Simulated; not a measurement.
# Rb: phonon dispersion

Rb (space group Im3̄m, No. 229); a = 5.569 Å. The phonons were computed with PBEsol by linear response on a 4 × 4 × 4 mesh of wavevectors (a plane-wave cutoff of 420 eV and 12 × 12 × 12 k-points), at the computed lattice constants.

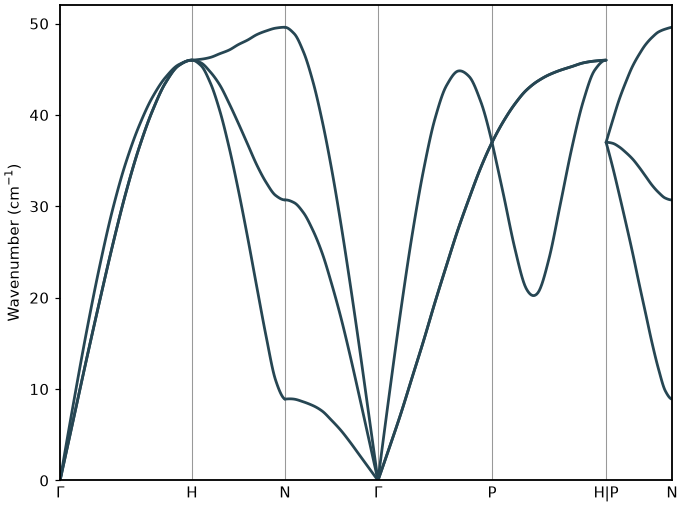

**How many atoms does the primitive cell hold, judging by the number of branches?** One: there are 3 branches, three for each atom.

**What do the slopes of the acoustic branches at Γ tell?** The slopes of the acoustic branches next to Γ give speeds of sound towards H of 1.1 km/s for the two transverse waves and 1.4 km/s for the longitudinal one.

**Which of the acoustic branches coincide along a line from Γ?** Along Γ–P, for example, the two lowest branches coincide: they are the transverse acoustic pair, which reaches 37.0 cm⁻¹ at P.

**What is the highest frequency on the path, in cm⁻¹ and in THz?** 49.6 cm⁻¹, which is 1.49 THz.

Measured cost: 81 s on 4 threads of Intel Xeon Platinum 8488C (Sapphire Rapids), shared host (DFPT phonons, PBEsol, Rb, 1 atom, k-mesh 12×12×12, cutoff 420 eV, q-mesh 4×4×4).
